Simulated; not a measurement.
# CH6HfO3S: a spread of methods and bases

How do the results and run time of CH6HfO3S respond when the settings are drawn wide?

Program: an electronic-structure code, Gaussian basis. Level of theory: the settings change from run to run. These are calculated values, not measurements.

## Step 1: The molecule

An earlier PBE0-D4 in a triple-zeta def2 set relaxation fixed the geometry. Hf takes a core potential in def2 sets; no spin-orbit term is included.

12 atoms, charge 0, spin multiplicity 1.

Atoms are counted from 1 here; the program's logs count them from 0.

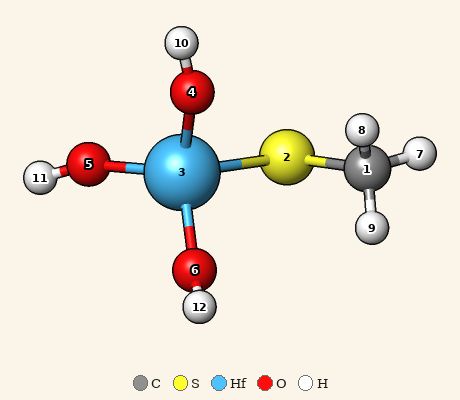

The structure; carbon grey, sulfur yellow, hafnium blue, oxygen red, hydrogen white; atoms are numbered from 1 in the order of the file.

Geometry (Å):

```
C    -2.0138    0.1298    1.0201
S    -1.3699   -1.2414   -0.0003
Hf    0.8188   -0.2632   -0.5472
O     1.7588    0.0377    1.1100
O     1.6989   -1.5448   -1.6727
O     0.5185    1.4343   -1.4042
H    -2.9330   -0.2168    1.4923
H    -1.3116    0.4112    1.8062
H    -2.2434    0.9997    0.4050
H     2.3658   -0.1946    1.8053
H     2.1283   -1.9190   -2.4351
H     0.5827    2.3670   -1.5793
```

## Step 2: wB97X-V/ANO-RCC-VTZP

Set apart from the defaults: high accuracy.

The input, in.yaml:

```yaml
crystal:
  periodic: [false, false, false]
  atoms:
    - {symbol: C, position_ang: [-2.013815, 0.129772, 1.020139]}
    - {symbol: S, position_ang: [-1.369864, -1.241418, -0.000317]}
    - {symbol: Hf, position_ang: [0.818788, -0.263223, -0.547246]}
    - {symbol: O, position_ang: [1.758772, 0.037688, 1.109987]}
    - {symbol: O, position_ang: [1.698895, -1.544836, -1.672695]}
    - {symbol: O, position_ang: [0.518476, 1.434336, -1.404200]}
    - {symbol: H, position_ang: [-2.932999, -0.216753, 1.492310]}
    - {symbol: H, position_ang: [-1.311581, 0.411225, 1.806161]}
    - {symbol: H, position_ang: [-2.243445, 0.999730, 0.404960]}
    - {symbol: H, position_ang: [2.365818, -0.194562, 1.805268]}
    - {symbol: H, position_ang: [2.128315, -1.918980, -2.435070]}
    - {symbol: H, position_ang: [0.582650, 2.367031, -1.579286]}
basis:
  gaussian: {orbitals: ANO-RCC-VTZP}
hamiltonian: {xc: {name: wB97X-V}}
accuracy: high
```

Launch:

```
$ dft run in.yaml --threads 4 --pin off --events-out ev --progress --plain --max-ram 11315MiB
```

Standard output:

```text
Functional definition: wB97X-V
  name "wB97X-V"
  cite "Mardirossian & Head-Gordon, Phys. Chem. Chem. Phys. 16, 9904 (2014) doi:10.1039/C3CP54374A"
  cite "Becke, J. Chem. Phys. 107, 8554 (1997) doi:10.1063/1.475007"
  cite "Vydrov & Van Voorhis, J. Chem. Phys. 133, 244103 (2010) doi:10.1063/1.3521275"
  parameter omega = 0.3/bohr
  parameter cx = 0.167
  parameter cx1 = 0.603
  parameter cx2 = 1.194
  parameter css0 = 0.556
  parameter css1 = -0.257
  parameter cos0 = 1.219
  parameter cos1 = -1.850
  parameter b = 6.0
  parameter c = 0.01
  exchange = spin_sum(e_x_unif_sr(omega)*poly(b97_u_x, 1 - cx, cx1, cx2)) + cx*exact_x_sr(omega) + exact_x_lr(omega)
  correlation = spin_sum(e_c_pw_same_spin*poly(b97_u_same, css0, css1))
      + integral(e_c_pw_opposite_spin*poly(b97_u_opposite, cos0, cos1)) + vv10(b, c)
6534 factors; integrals over basis functions are off by at most 5.6e-9 eV
828 factors; integrals over basis functions are off by at most 1.5e-9 eV
mean field evaluation 1: about -428488.1419 eV, gradient 1.0e2 eV
mean field evaluation 2: about -428474.2009 eV, gradient 1.6e2 eV
mean field evaluation 4: about -428503.0845 eV, gradient 7.0e0 eV
mean field evaluation 8: about -428503.2455 eV, gradient 6.5e-1 eV
mean field evaluation 16: about -428503.2467 eV, gradient 2.6e-4 eV
mean field -428503.24672956 eV, -15747.2038673787 hartree, gradient 6.3e-8 eV, S^2 0.000000; 0 other end points of the search recorded, 0 dependent functions left out
reference -428503.24672904 eV, -15747.2038673597 hartree; 62, 62 occupied and 280, 280 virtual orbitals, 6534 factors
Total energy: -428503.24672904 eV, -15747.2038673597 hartree
Relativity: scalar
```

Run time: 5.4 min. Hardware: 4 threads of Arm Neoverse V2, shared host; peak memory 6.8 GiB.

## Step 3: CAM-B3LYP/def2-TZVPP

Set apart from the defaults: D3(BJ) with three-body dispersion.

in.yaml: that of step 2 with these lines changed.

```diff
@@ -16,4 +16,3 @@
 basis:
-  gaussian: {orbitals: ANO-RCC-VTZP}
-hamiltonian: {xc: {name: wB97X-V}}
-accuracy: high
+  gaussian: {orbitals: def2-TZVPP}
+hamiltonian: {xc: {name: CAM-B3LYP}, dispersion: d3bjatm}
```

Launched as before.

Standard output, shortened:

```text
Functional definition: CAM-B3LYP
  name "CAM-B3LYP"
  cite "Yanai, Tew & Handy, Chem. Phys. Lett. 393, 51 (2004) doi:10.1016/j.cplett.2004.06.011"
  cite "Iikura, Tsuneda, Yanai & Hirao, J. Chem. Phys. 115, 3540 (2001) doi:10.1063/1.1383587"
  cite "Becke, Phys. Rev. A 38, 3098 (1988) doi:10.1103/PhysRevA.38.3098"
  cite "Lee, Yang & Parr, Phys. Rev. B 37, 785 (1988) doi:10.1103/PhysRevB.37.785"
  cite "Vosko, Wilk & Nusair, Can. J. Phys. 58, 1200 (1980) doi:10.1139/p80-159"
[...]
  # Exact exchange under (alpha + beta erf(omega r))/r, Becke's under what is left of 1/r.
[...]
1641 factors; their error is unknown
401 factors; integrals over basis functions are off by at most 1.2e-5 eV
[...]
mean field -19425.38554571 eV, -713.8697518056 hartree, gradient 5.2e-5 eV, S^2 0.000000; 0 other end points of the search recorded, 0 dependent functions left out
reference -19425.38569921 eV, -713.8697574465 hartree; 32, 32 occupied and 274, 274 virtual orbitals, 1641 factors
Total energy: -19425.63155976 eV, -713.8787926551 hartree
```

Wall time 5 s (4 threads of Arm Neoverse V2, shared host); peak memory 0.88 GiB.

## Step 4: B3LYP/def2-mTZVPP

This run has D4 dispersion.

in.yaml: that of step 3 with these lines changed.

```diff
@@ -16,3 +16,4 @@
 basis:
-  gaussian: {orbitals: def2-TZVPP}
-hamiltonian: {xc: {name: CAM-B3LYP}, dispersion: d3bjatm}
+  gaussian: {orbitals: def2-mTZVPP}
+hamiltonian: {xc: {name: B3LYP}, dispersion: d4}
+output: {forces: true}
```

Launched as before.

Standard output, shortened:

```text
Functional definition: B3LYP
  name "B3LYP"
  cite "Stephens, Devlin, Chabalowski & Frisch, J. Phys. Chem. 98, 11623 (1994) doi:10.1021/j100096a001"
  cite "Becke, Phys. Rev. A 38, 3098 (1988) doi:10.1103/PhysRevA.38.3098"
  cite "Lee, Yang & Parr, Phys. Rev. B 37, 785 (1988) doi:10.1103/PhysRevB.37.785"
  cite "Vosko, Wilk & Nusair, Can. J. Phys. 58, 1200 (1980) doi:10.1139/p80-159"
[...]
1593 factors; their error is unknown
[...]
mean field -19428.62702826 eV, -713.9888740921 hartree, gradient 5.9e-5 eV, S^2 0.000000; 0 other end points of the search recorded, 0 dependent functions left out
[...]
reference -19428.62731839 eV, -713.9888847541 hartree; 32, 32 occupied and 152, 152 virtual orbitals, 1593 factors
Total energy: -19429.04921103 eV, -714.0043890228 hartree
Atom 0 at    -2.013815     0.129772     1.020139 Å, force    -0.224136     0.376254     0.305659 eV/Å
[...]
Atom 2 at     0.818788    -0.263223    -0.547246 Å, force    -0.070465    -0.087040     0.005980 eV/Å
Atom 3 at     1.758772     0.037688     1.109987 Å, force     0.083493     0.196221     0.298173 eV/Å
Atom 4 at     1.698895    -1.544836    -1.672695 Å, force     0.133949    -0.326227    -0.091377 eV/Å
Atom 5 at     0.518476     1.434336    -1.404200 Å, force    -0.144989     0.235960    -0.230527 eV/Å
Atom 6 at    -2.932999    -0.216753     1.492310 Å, force    -0.000640     0.026893     0.011661 eV/Å
Atom 7 at    -1.311581     0.411225     1.806161 Å, force    -0.020913     0.008395     0.003239 eV/Å
Atom 8 at    -2.243445     0.999730     0.404960 Å, force    -0.007138     0.004343     0.017496 eV/Å
Atom 9 at     2.365818    -0.194562     1.805268 Å, force     0.131478    -0.091869     0.109054 eV/Å
Atom 10 at     2.128315    -1.918980    -2.435070 Å, force     0.081806    -0.024706    -0.175994 eV/Å
Atom 11 at     0.582650     2.367031    -1.579286 Å, force     0.048805     0.183571     0.005002 eV/Å
Dipole moment:     0.483522     0.385265    -0.011282 e Å
```

It took 3.5 s on 4 threads of Arm Neoverse V2, shared host.

Largest force 0.565 eV/Å, dipole 2.97 D.

## Step 5: PBEsol/def2-SVPD

This run has atoms shaken by 0.08 Å, D4 dispersion, the search for lower states set to full.

The input, in.yaml:

```yaml
crystal:
  periodic: [false, false, false]
  atoms:
    - {symbol: C, position_ang: [-1.900142, -0.018149, 1.142451]}
    - {symbol: S, position_ang: [-1.407712, -1.432030, 0.058692]}
    - {symbol: Hf, position_ang: [0.800942, -0.206274, -0.543344]}
    - {symbol: O, position_ang: [1.738162, -0.010041, 1.255800]}
    - {symbol: O, position_ang: [1.693914, -1.636356, -1.653235]}
    - {symbol: O, position_ang: [0.559151, 1.468024, -1.356783]}
    - {symbol: H, position_ang: [-2.973186, -0.325711, 1.401718]}
    - {symbol: H, position_ang: [-1.315867, 0.189671, 1.710762]}
    - {symbol: H, position_ang: [-2.156226, 1.084607, 0.435310]}
    - {symbol: H, position_ang: [2.263545, -0.216475, 1.752297]}
    - {symbol: H, position_ang: [2.101302, -2.031876, -2.458520]}
    - {symbol: H, position_ang: [0.461202, 2.222990, -1.519641]}
basis:
  gaussian: {orbitals: def2-SVPD}
hamiltonian: {xc: {name: PBEsol}, dispersion: d4}
scf: {lower_state_search: full}
```

Launched as before.

Standard output, shortened:

```text
Functional definition: PBEsol
  name "PBEsol"
  cite "Perdew et al., Phys. Rev. Lett. 100, 136406 (2008) doi:10.1103/PhysRevLett.100.136406"
  cite "Perdew, Burke & Ernzerhof, Phys. Rev. Lett. 77, 3865 (1996) doi:10.1103/PhysRevLett.77.3865"
  parent pbesol
[...]
1698 factors; their error is unknown
[...]
mean field -19352.95420922 eV, -711.2079492851 hartree, gradient 4.1e-5 eV, S^2 0.000000; 5 other end points of the search recorded, 0 dependent functions left out
reference -19352.95427534 eV, -711.2079517150 hartree; 32, 32 occupied and 167, 167 virtual orbitals, 1698 factors
Total energy: -19353.05326542 eV, -711.2115895336 hartree
```

It took 11 s on 4 threads of Arm Neoverse V2, shared host.

## Step 6: HF/x2c-TZVPPall

Options: relativity set to scalar, the search for lower states set to off.

The input, in.yaml:

```yaml
crystal:
  periodic: [false, false, false]
  atoms:
    - {symbol: C, position_ang: [-2.013815, 0.129772, 1.020139]}
    - {symbol: S, position_ang: [-1.369864, -1.241418, -0.000317]}
    - {symbol: Hf, position_ang: [0.818788, -0.263223, -0.547246]}
    - {symbol: O, position_ang: [1.758772, 0.037688, 1.109987]}
    - {symbol: O, position_ang: [1.698895, -1.544836, -1.672695]}
    - {symbol: O, position_ang: [0.518476, 1.434336, -1.404200]}
    - {symbol: H, position_ang: [-2.932999, -0.216753, 1.492310]}
    - {symbol: H, position_ang: [-1.311581, 0.411225, 1.806161]}
    - {symbol: H, position_ang: [-2.243445, 0.999730, 0.404960]}
    - {symbol: H, position_ang: [2.365818, -0.194562, 1.805268]}
    - {symbol: H, position_ang: [2.128315, -1.918980, -2.435070]}
    - {symbol: H, position_ang: [0.582650, 2.367031, -1.579286]}
basis:
  gaussian: {orbitals: x2c-TZVPPall}
hamiltonian: {xc: {name: HF}, pseudopotentials: {relativity: scalar}}
scf: {lower_state_search: off}
output: {forces: true}
```

Launched as before.

Standard output, shortened:

```text
Functional definition: HF
  name "HF"
  cite "Fock, Z. Phys. 61, 126 (1930) doi:10.1007/BF01340294"
  parent pbe
[...]
2616 factors; their error is unknown
[...]
mean field -428314.39930436 eV, -15740.2638525080 hartree, gradient 2.9e-6 eV, S^2 0.000000; 0 other end points of the search recorded, 0 dependent functions left out
[...]
reference -428314.39930436 eV, -15740.2638525080 hartree; 62, 62 occupied and 285, 285 virtual orbitals, 2616 factors
Total energy: -428314.39930436 eV, -15740.2638525080 hartree
Relativity: scalar
Atom 0 at    -2.013815     0.129772     1.020139 Å, force    -0.309582     0.323670     0.322152 eV/Å
Atom 1 at    -1.369864    -1.241418    -0.000317 Å, force    -0.225540    -0.195132    -0.001871 eV/Å
Atom 2 at     0.818788    -0.263223    -0.547246 Å, force     0.259703     0.070920    -0.069796 eV/Å
Atom 3 at     1.758772     0.037688     1.109987 Å, force     0.750957    -0.289857     0.704285 eV/Å
Atom 4 at     1.698895    -1.544836    -1.672695 Å, force     0.543768    -0.319365    -0.890161 eV/Å
Atom 5 at     0.518476     1.434336    -1.404200 Å, force     0.164136     1.042338    -0.172034 eV/Å
Atom 6 at    -2.932999    -0.216753     1.492310 Å, force     0.311152     0.141272    -0.149803 eV/Å
Atom 7 at    -1.311581     0.411225     1.806161 Å, force    -0.242601    -0.084896    -0.260976 eV/Å
Atom 8 at    -2.243445     0.999730     0.404960 Å, force     0.072906    -0.289148     0.217580 eV/Å
Atom 9 at     2.365818    -0.194562     1.805268 Å, force    -0.721622     0.283866    -0.801498 eV/Å
Atom 10 at     2.128315    -1.918980    -2.435070 Å, force    -0.515714     0.416043     0.911814 eV/Å
Atom 11 at     0.582650     2.367031    -1.579286 Å, force    -0.087562    -1.099711     0.190307 eV/Å
Dipole moment:     0.521999     0.406451    -0.018196 e Å
Checks for a lower state left out: stability, starts, cluster_reference, orbital_swaps, neighbouring_geometries, increment
```

It took 14 s on 4 threads of Arm Neoverse V2, shared host; peak memory 2.1 GiB.

Largest force 1.127 eV/Å, dipole 3.18 D.

[end of part 1 of 2]
